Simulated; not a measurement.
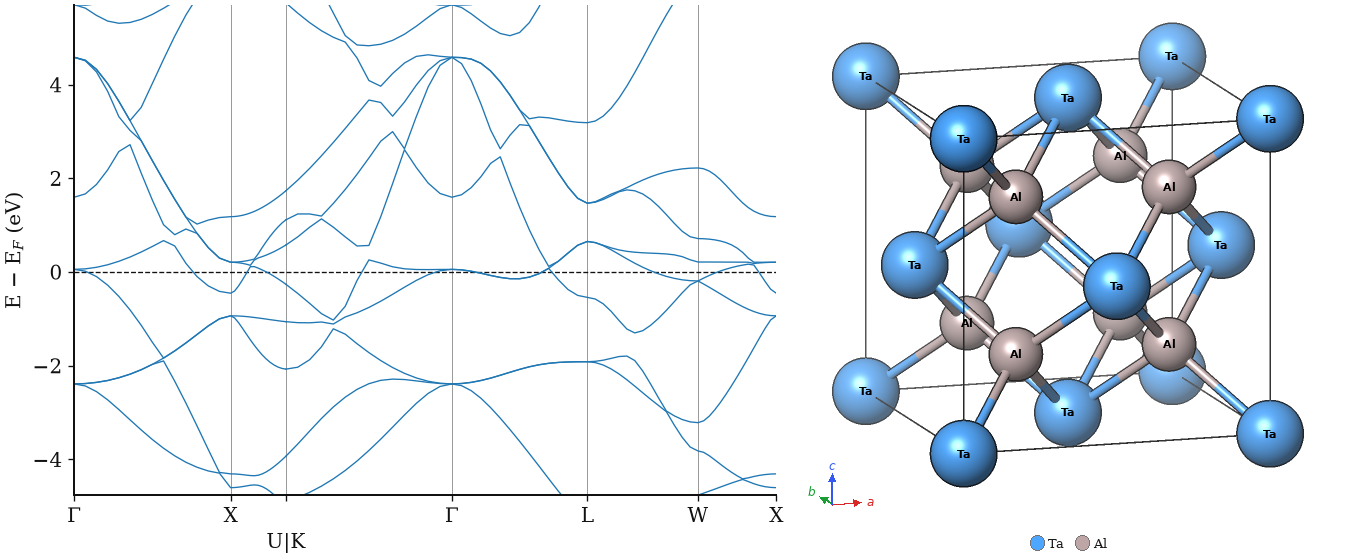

Band structure, beside the structure. Energies are counted from the Fermi level.

The material is TaAl2, space group Fm-3m, 3 atoms in the cell.

DFT PBE, scalar-relativistic, plane waves, PAW, no spin polarisation, 12×12×12 k mesh, 420 eV cutoff.

Question: Metal, semiconductor or insulator?

Answer: A metal: bands cross the Fermi level along this path.

Question: Which levels at L lie nearest to the Fermi level?

Answer: At L the nearest levels lie 0.54 eV below and 0.65 eV above the Fermi level.

Question: On which lines of the path do bands cross the Fermi level?

Answer: Bands cross the Fermi level on every line of the path.

The structure is an invented one, so it need not be a known or stable phase. Spin-orbit coupling is left out, which matters for Ta.

Run time: the PBE single point behind this (3 atoms in its input) took 62 s of wall time on one thread of Intel Xeon Platinum 8375C (Ice Lake), with a peak memory of 0.39 GiB. The host was shared, and the program was a development build.
